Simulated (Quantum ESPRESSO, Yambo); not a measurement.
# CaS (Oldhamite): Bethe-Salpeter spectra with Yambo, part 3 of 3

How far does the k mesh set the exciton binding of CaS (Oldhamite)?

Quantum ESPRESSO 7.5 and Yambo 5.3.0; PBE and many-body steps on it, plane waves. Known limits of the many-body steps: not at the basis limit; bindings not settled in the k mesh.

So far. Step 9 (Finite momentum (q 3)): The lowest state lies at 5.040 eV.

The database entry behind the starting cell differs from later determinations by our own check (0.1 to 0.3 % short, probably kX units), so it need not match the best structure at ambient conditions.

### 12. Empty states on the mesh, 8×8×8 mesh, 56 bands

This step: Quantum ESPRESSO 7.5; DFT, PBE, plane waves, norm-conserving pseudopotentials.

Input file pw.in:

```
&control
  calculation = 'nscf'
  prefix = 'x'
  outdir = 'o'
  pseudo_dir = 'pseudo'
/
&system
  ibrav = 0
  nat = 2
  ntyp = 2
  ecutwfc = 56.0
  nbnd = 56
  force_symmorphic = .true.
/
&electrons
  conv_thr = 1e-9
  electron_maxstep = 80
  diago_full_acc = .true.
  diago_thr_init = 5e-6
/
ATOMIC_SPECIES
  Ca 40.078 Ca.upf
  S 32.06 S.upf
CELL_PARAMETERS angstrom
  -0.0000000000 2.8430000000 2.8430000000
  2.8430000000 0.0000000000 2.8430000000
  2.8430000000 2.8430000000 0.0000000000
ATOMIC_POSITIONS crystal
  Ca 0.0000000000 0.0000000000 0.0000000000
  S 0.5000000000 0.5000000000 0.5000000000
K_POINTS automatic
  8 8 8 0 0 0
```

Command:

```
> OMP_NUM_THREADS=1 mpirun -n 4 pw.x -nk 4 -in pw.in > pw.out
```

What it wrote:

```text
[banner, memory and clock lines left out]
Program PWSCF v.7.5 starts

     Atomic positions and unit cell read from directory:
     o/x.save/

     Message from routine setup:
     using ibrav=0 with symmetry is DISCOURAGED, use correct ibrav instead

     G-vector sticks info

     bravais-lattice index     =            0
     lattice parameter (alat)  =       7.5979  a.u.
     unit-cell volume          =     310.1396 (a.u.)^3
     number of atoms/cell      =            2
     number of atomic types    =            2
     number of electrons       =        16.00
[...]
19.1356  19.1356  22.0462  22.0462  22.8303  22.8303  22.8303  30.1795
[...]
k = 0.0884 0.0884-0.0884 (  2175 PWs)   bands (ev):

[...]
k = 0.1768 0.1768-0.1768 (  2190 PWs)   bands (ev):

[...]
45.1946  45.3626  46.0044  46.0044  46.5156  46.9875  46.9875  48.2091
    49.4462  50.7249  50.7249  52.8468  54.3645  54.3645  55.8504  55.8504

          k = 0.2652 0.2652-0.2652 (  2196 PWs)   bands (ev):

     [... further k-points ...]

     highest occupied, lowest unoccupied level (ev):     6.0894    8.4427

     XML data file, pseudopotentials, collected wavefunctions
```

It took 6 s on 4 MPI ranks of AMD EPYC 7R43, shared host; peak memory 0.26 GiB.

This step gave:

```yaml
gap: 2.353 eV
k_of_the_valence_top: 0, 0, 0
k_of_the_conduction_bottom: 0, -0.5, -0.5
least_direct_gap: 3.162 eV
k_points_computed: 29
lowest_point_of_the_top_converged_band_above_the_valence_top: 46.55 eV
```

On this mesh the gap is 2.353 eV.

### 13. Conversion and set-up

This step: Yambo 5.3.0; conversion and set-up on PBE, plane waves, norm-conserving pseudopotentials.

Command:

```
> (cd o/x.save; p2y > p2y.log; mv SAVE ../..); yambo > setup.log
```

What it wrote:

```text
 Yambo, version 5.3.0

 [02] CORE Variables Setup
 =========================

  [02.01] Unit cells
  ==================

  Cell kind             :  FCC
  Atoms in the cell     :  Ca  S
  number of Ca atoms    :  1
  number of S  atoms    :  1

  List of atomic masses
  Mass of Ca    :  40.07800
  Mass of S     :  32.06000

  List of atomic coordinates    : [cc]
  Ca1       :  0.000000  0.000000  0.000000  order 1
  S1       :  5.372491  5.372491  5.372491  order 2

  Alat factors          :  5.372491  5.372491  5.372491 [a.u.]
  Direct lattice volume :  310.1396 [a.u.]
[...]
Q [ 1]         [rlu]:  0.000000  0.000000  0.000000
 Q [ 2]         [rlu]: -0.21590E-17 -0.21590E-17  0.12500
 Q [ 3]         [rlu]: -0.43180E-17 -0.43180E-17  0.25000
[...]
Q [ 8]         [rlu]: -0.43180E-17  0.12500      0.37500
 Q [ 9]         [rlu]: -0.50122E-16  0.12500      0.50000
 Q [10]         [rlu]:  0.86360E-17  0.12500     -0.37500
     [... 17 further rows ...]
 Q [28]         [rlu]:  0.125000 -0.500000 -0.375000
 Q [29]         [rlu]:  0.250000 -0.500000 -0.250000

  [03.01] X indexes
  =================

   [03.01.01] Sigma indexes
   ========================

 [06] Game Over & Game summary
```

### 14. k mesh (8×8×8)

This step: Bethe-Salpeter equation on PBE with a scissors shift, plane waves, norm-conserving pseudopotentials.

Input file bse11.in:

```
optics
bss
bse
em1s
dipoles
rim_cut
RandQpts= 1000000
RandGvec= 1 RL
Chimod= "HARTREE"
BSKmod= "SEX"
BSEmod= "resonant"
BSSmod= "h"
BSENGexx= 30 Ry
BSENGBlk= 4 Ry
% BSEQptR
 1 | 1 |
%
% BSEBands
 6 | 14 |
%
% BEnRange
 0 | 9 | eV
%
% BDmRange
 0.1 | 0.1 | eV
%
BEnSteps= 181
% BLongDir
 1 | 0 | 0 |
%
% BndsRnXs
 1 | 56 |
%
NGsBlkXs= 4 Ry
% LongDrXs
 1 | 1 | 1 |
%
% KfnQP_E
 2.029 | 1.0 | 1.0 |
%
BSHayTrs= -0.02
```

Command:

```
> OMP_NUM_THREADS=1 mpirun -n 4 yambo -F bse11.in -J bse11 -C bse11 > bse11.log
```

What it wrote:

```text
 Yambo, version 5.3.0

 [02] CORE Variables Setup
 =========================

  [... cell, symmetries and grids as in the set-up ...]

  [02.05] Energies & Occupations
  ==============================

  [X] === General ===
  [X] Electronic Temperature                        :  0.000000  0.000000 [eV K]
  [X] Bosonic    Temperature                        :  0.000000  0.000000 [eV K]
  [X] Finite Temperature mode                       : no
  [X] El. density                                   :  0.34814E+24 [cm-3]
[...]
============================

   [08.01.07] Haydock Solver in the optics basis @q1 using the hermitian scheme
   ============================================================================

   Accuracy (requested)      : -0.020000 [o/o]

   [WARNING] [EPS_extend] Possible inaccuracy in the EPS prolungation

   [WARNING] [EPS_extend] Possible inaccuracy in the EPS prolungation

   [WARNING] [EPS_extend] Possible inaccuracy in the EPS prolungation

[...]
[WARNING] [EPS_extend] Possible inaccuracy in the EPS prolungation

   [WARNING] [EPS_extend] Possible inaccuracy in the EPS prolungation
   Iterations                :   87

 [11] Game Over & Game summary
```

This step gave:

| Property | Result |
| --- | --- |
| transitions in the window | 9216 |
| direct gap of the transition levels | 5.191 eV |

The ε₂ has structure finer than the step of the table below, so its rows give means over 0.5 eV, whole bins alone (the curve runs from 0 to 9 eV). Peaks (eV: height): BSE 4.90: 7.43, 5.35: 10.2, 5.65: 7.32, 5.95: 7.20, 6.45: 14.1, 7.75: 7.76, 8.25: 6.66; no electron-hole interaction 5.70: 4.44, 6.40: 6.08, 6.80: 6.43, 7.40: 8.40, 7.65: 8.20, 8.20: 8.64, 8.85: 8.86.

Field along x; broadening 0.1 eV; transition window only. Limits: finite bands, cutoff and mesh; exciton not shown settled in the k mesh. ε₂ against photon energy; means over each step:

| photon energy (eV) | BSE | no electron-hole interaction |
| --- | --- | --- |
| 0.5 | 0.0292 | 0.0208 |
| 1.0 | 0.0350 | 0.0243 |
| 1.5 | 0.0429 | 0.0286 |
| 2.0 | 0.0540 | 0.0344 |
| 2.5 | 0.0707 | 0.0424 |
| 3.0 | 0.0980 | 0.0538 |
| 3.5 | 0.149 | 0.0717 |
| 4.0 | 0.274 | 0.103 |
| 4.5 | 1.04 | 0.177 |
| 5.0 | 5.64 | 0.757 |
| 5.5 | 7.14 | 2.49 |
| 6.0 | 6.16 | 4.12 |
| 6.5 | 9.72 | 5.32 |
| 7.0 | 8.20 | 5.89 |
| 7.5 | 6.59 | 7.72 |
| 8.0 | 6.11 | 6.96 |
| 8.5 | 5.17 | 6.78 |

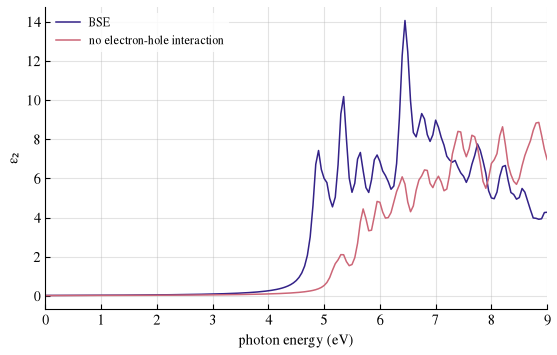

ε₂, plotted against photon energy.

### 15. Empty states on the mesh, 12×12×12 mesh, 56 bands

This step: Quantum ESPRESSO 7.5; DFT, PBE, plane waves, norm-conserving pseudopotentials.

Edit pw.in of step 12 so:

```diff
@@ -31,2 +31,2 @@
 K_POINTS automatic
-  8 8 8 0 0 0
+  12 12 12 0 0 0
```

Command:

```
> OMP_NUM_THREADS=1 mpirun -n 4 pw.x -nk 4 -in pw.in > pw.out
```

What it wrote:

```text
[banner, memory and clock lines left out]
Program PWSCF v.7.5 starts

     Atomic positions and unit cell read from directory:
     o/x.save/

     Message from routine setup:
     using ibrav=0 with symmetry is DISCOURAGED, use correct ibrav instead

     G-vector sticks info

     bravais-lattice index     =            0
     lattice parameter (alat)  =       7.5979  a.u.
     unit-cell volume          =     310.1396 (a.u.)^3
     number of atoms/cell      =            2
     number of atomic types    =            2
     number of electrons       =        16.00
[...]
19.1356  19.1356  22.0462  22.0462  22.8303  22.8303  22.8303  30.1795
[...]
k = 0.0589 0.0589-0.0589 (  2175 PWs)   bands (ev):

[...]
k = 0.1179 0.1179-0.1179 (  2181 PWs)   bands (ev):

[...]
46.0250  46.0250  46.1206  46.1206  46.9079  47.4298  47.4298  47.6476
    49.8084  50.4859  50.4859  52.6973  52.6973  53.1110  53.5527  53.5527

          k = 0.1768 0.1768-0.1768 (  2190 PWs)   bands (ev):

     [... further k-points ...]

     highest occupied, lowest unoccupied level (ev):     6.0894    8.4427

     XML data file, pseudopotentials, collected wavefunctions
```

The job ended after 12 s (4 MPI ranks; peak memory 0.26 GiB; 47 s of CPU time).

This step gave:

* gap: 2.353 eV
* k of the valence top: 0, 0, 0
* k of the conduction bottom: 0, -0.5, -0.5
* least direct gap: 3.162 eV
* k points computed: 72
* lowest point of the top converged band, above the valence top: 45.65 eV

On this mesh the gap is 2.353 eV.

### 16. Conversion and set-up

This step: Yambo 5.3.0; conversion and set-up on PBE, plane waves, norm-conserving pseudopotentials.

Command:

```
> (cd o/x.save; p2y > p2y.log; mv SAVE ../..); yambo > setup.log
```

What it wrote:

```text
 Yambo, version 5.3.0

 [02] CORE Variables Setup
 =========================

  [02.01] Unit cells
  ==================

  Cell kind             :  FCC
  Atoms in the cell     :  Ca  S
  number of Ca atoms    :  1
  number of S  atoms    :  1

  List of atomic masses
  Mass of Ca    :  40.07800
  Mass of S     :  32.06000

  List of atomic coordinates    : [cc]
  Ca1       :  0.000000  0.000000  0.000000  order 1
  S1       :  5.372491  5.372491  5.372491  order 2

  Alat factors          :  5.372491  5.372491  5.372491 [a.u.]
  Direct lattice volume :  310.1396 [a.u.]
[...]
Q [ 2]         [rlu]:  0.10125E-16  0.31866E-17  0.83333E-01
 Q [ 3]         [rlu]:  0.20251E-16  0.63732E-17  0.16667
[...]
Q [ 8]         [rlu]:  0.14689E-16  0.83333E-01  0.83333E-01
 Q [ 9]         [rlu]:  0.12137E-16  0.83333E-01  0.16667
 Q [10]         [rlu]:  0.63732E-17  0.83333E-01  0.25000
     [... 38 further rows ...]
 Q [49]         [rlu]:  0.083333  0.250000  0.333333
 Q [50]         [rlu]:  0.083333  0.250000  0.416667

 Remaining 22 points informations can be written running with -fatlog

  [03.01] X indexes
  =================

   [03.01.01] Sigma indexes
   ========================

 [06] Game Over & Game summary
```

### 17. k mesh (12×12×12)

This step: Bethe-Salpeter equation on PBE with a scissors shift, plane waves, norm-conserving pseudopotentials.

Input file bse13.in:

```
optics
bss
bse
em1s
dipoles
rim_cut
RandQpts= 1000000
RandGvec= 1 RL
Chimod= "HARTREE"
BSKmod= "SEX"
BSEmod= "resonant"
BSSmod= "d"
BSENGexx= 30 Ry
BSENGBlk= 4 Ry
% BSEQptR
 1 | 1 |
%
% BSEBands
 7 | 10 |
%
% BEnRange
 0 | 8 | eV
%
% BDmRange
 0.1 | 0.1 | eV
%
BEnSteps= 161
% BLongDir
 1 | 0 | 0 |
%
% BndsRnXs
 1 | 56 |
%
NGsBlkXs= 4 Ry
% LongDrXs
 1 | 1 | 1 |
%
% KfnQP_E
 2.029 | 1.0 | 1.0 |
%
WRbsWF
```

Command:

```
> OMP_NUM_THREADS=1 mpirun -n 4 yambo -F bse13.in -J bse13 -C bse13 > bse13.log
```

What it wrote:

```text
 Yambo, version 5.3.0

 [02] CORE Variables Setup
 =========================

  [... cell, symmetries and grids as in the set-up ...]

  [02.05] Energies & Occupations
  ==============================

  [X] === General ===
  [X] Electronic Temperature                        :  0.000000  0.000000 [eV K]
  [X] Bosonic    Temperature                        :  0.000000  0.000000 [eV K]
  [X] Finite Temperature mode                       : no
  [X] El. density                                   :  0.34814E+24 [cm-3]
[...]
[08.01.04] Independent Particles properties @q1
   ===============================================

   ==========================================================

   [BSE] Exchange components :   893
   [BSE] Correlation components :    59   331

    [08.01.05.01] Screened interaction header I/O
    =============================================

    [08.01.05.02] Main kernel loop
    ==============================

    [08.01.05.03] Wave-Function Phases
    ==================================

    [BSE] WF phases found       :  83.49248 [o/o]

   [08.01.06] BSE solver(s) @q1
   ============================

   [08.01.07] Diago Solver @q1
   ===========================

 [11] Game Over & Game summary
```

Numbers from this step:

| Item | Value |
| --- | --- |
| transitions in the window | 6912 |
| direct gap of the transition levels | 5.191 eV |
| lowest state | 4.930 eV |
| first strong exciton (over a fiftieth of the strongest listed) | 4.946 eV |
| binding of the lowest state below the direct gap | 0.2617 eV |
| Coulomb term of one mesh cell | 0.2046 eV |

The binding is 1.3 times the screened Coulomb term of one mesh cell (0.20 eV), so it is not shown settled.

The lowest state lies at 4.930 eV, 0.262 eV under the direct gap.

The ε₂ has structure finer than the step of the table below, so its rows give means over 0.5 eV, whole bins alone (the curve runs from 0 to 8 eV). Peaks (eV: height): BSE 4.95: 7.62, 7.70: 4.70; no electron-hole interaction 7.05: 5.16, 7.70: 5.75.

Field along x; broadening 0.1 eV; transition window only. Limits: finite bands, cutoff and mesh; exciton not shown settled in the k mesh. ε₂ against photon energy; means over each step:

| photon energy (eV) | BSE | no electron-hole interaction |
| --- | --- | --- |
| 0.5 | 0.0175 | 0.0132 |
| 1.0 | 0.0212 | 0.0155 |
| 1.5 | 0.0264 | 0.0186 |
| 2.0 | 0.0338 | 0.0228 |
| 2.5 | 0.0453 | 0.0287 |
| 3.0 | 0.0645 | 0.0375 |
| 3.5 | 0.102 | 0.0515 |
| 4.0 | 0.195 | 0.0770 |
| 4.5 | 0.704 | 0.137 |
| 5.0 | 5.59 | 0.527 |
| 5.5 | 4.89 | 2.45 |
| 6.0 | 4.22 | 4.06 |
| 6.5 | 4.03 | 4.56 |
| 7.0 | 3.57 | 4.68 |
| 7.5 | 4.31 | 4.34 |

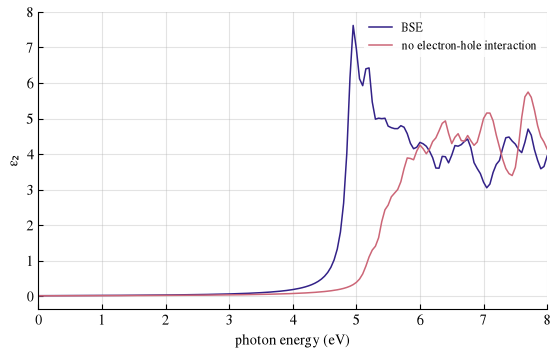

ε₂ against photon energy.

The window of bands is narrower than in the first exciton run, so this row is not like for like with it.

The program warns that the window of bands cuts a degenerate level, which breaks the symmetry of states and spectrum.

### 18. The runs together

| run | mesh | transitions | broadening (eV) | direct gap (eV) | lowest state (eV) | binding (eV) | mesh cell's term (eV) | tallest peak (eV) | height |
| --- | --- | --- | --- | --- | --- | --- | --- | --- | --- |
| excitons | 6×6×6 | 3888 | 0.1 | 5.191 | 4.791 | 0.400 | 0.404 | 6.70 | 12.5 |
| triplet (no exchange term) | 6×6×6 | 3888 | 0.1 | 5.191 | 4.761 | 0.431 | 0.404 | - | - |
| beyond Tamm-Dancoff | 6×6×6 | 1944 | 0.1 | 5.191 | 4.792 | 0.399 | 0.404 | 5.55 | 10.2 |
| finite momentum (q 2) | 6×6×6 | 2592 | 0.1 | - | 4.877 | - | - | 7.30 | 8.54 |
| finite momentum (q 3) | 6×6×6 | 2592 | 0.1 | - | 5.040 | - | - | 7.35 | 5.80 |
| RPA with local fields (no direct term) | 6×6×6 | 3888 | 0.1 | 5.191 | - | - | - | 8.50 | 11.0 |
| k mesh (8×8×8) | 8×8×8 | 9216 | 0.1 | 5.191 | - | - | - | 6.45 | 14.1 |
| k mesh (12×12×12) | 12×12×12 | 6912 | 0.1 | 5.191 | 4.930 | 0.262 | 0.205 | 4.95 | 7.62 |

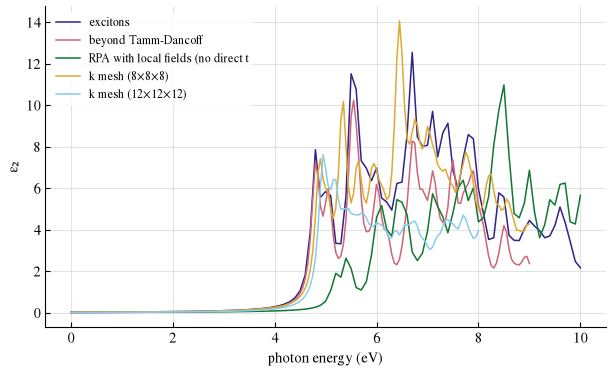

The spectra of the runs.

### 19. Summary of results

- excitons: lowest state 4.791 eV (not settled in the k mesh)
- triplet (no exchange term): lowest state 4.761 eV (not settled in the k mesh)
- beyond Tamm-Dancoff: lowest state 4.792 eV (not settled in the k mesh)
- finite momentum (q 2): lowest state 4.877 eV (not settled in the k mesh)
- finite momentum (q 3): lowest state 5.040 eV (not settled in the k mesh)
- RPA with local fields (no direct term): tallest peak 8.5 eV
- k mesh (8×8×8): tallest peak 6.5 eV
- k mesh (12×12×12): lowest state 4.930 eV (not settled in the k mesh)

In words: On the 6×6×6 mesh the lowest exciton lies at 4.791 eV, 0.400 eV below the direct gap; one cell of the mesh carries a screened Coulomb term of 0.40 eV, so this binding is not shown settled. That state is dark or weak; the first strong one lies at 4.806 eV. Bindings below are those of the lowest state. Triplet (no exchange term), against «excitons (6×6×6)»: the lowest state moves by −0.030 eV (keys changed: BSENGexx, BEnRange and BEnSteps). Triplets are dark. Beyond Tamm-Dancoff, against «excitons (6×6×6)»: the lowest state stays within 0.01 eV (keys changed: BSEBands, BSEmod, BEnRange, BEnSteps and the band window). Finite momentum (q 2), against «excitons (6×6×6)»: the lowest state moves by +0.086 eV (keys changed: BSEBands, BSEQptR, BEnRange, BEnSteps and the band window). Finite momentum (q 3), against «excitons (6×6×6)»: the lowest state moves by +0.249 eV (keys changed: BSEBands, BSEQptR, BEnRange, BEnSteps and the band window). RPA with local fields (no direct term), against «excitons (6×6×6)»: the tallest peak goes from 6.70 eV to 8.50 eV (keys changed: BSKmod, BSSmod and BSHayTrs). k mesh (8×8×8), against «excitons (6×6×6)»: the tallest peak goes from 6.70 eV to 6.45 eV (keys changed: BndsRnXs, NGsBlkXs, BSENGBlk, BSSmod, BEnRange, BSHayTrs, BEnSteps and the mesh). k mesh (12×12×12), against «k mesh (8×8×8)»: the tallest peak goes from 6.45 eV to 4.95 eV (keys changed: BSEBands, BSSmod, BEnRange, BSHayTrs, BEnSteps, the mesh and the band window). A rigid shift treats all transitions alike. In the G0W0 table the openings from the upper filled bands to the empty bands at the same k run from +2.03 to +3.04 eV (median +2.43), where the shift is +2.03 eV, so peaks stand off by such differences. Lines within a few meV of each other can be one level split by numerical noise, or distinct levels. Screening is static and electronic alone, and only transitions inside the band window count.

[Paths, hosts, dates, memory and timing lines, banners, echoed tables and standing remarks are left out of the program output.]

[Logs are printed without paths, hosts, clocks, repeated set-up lines and the standing remarks that a program may print on its own settings, such as how far it seeks lower states.]

[Runs of the session that timed out or met a known fault of the program may be left out.]

[Hosts, paths, dates, database ids (printed as entryN), source tags and the programs' standing remarks are cut or masked in the printed files.]
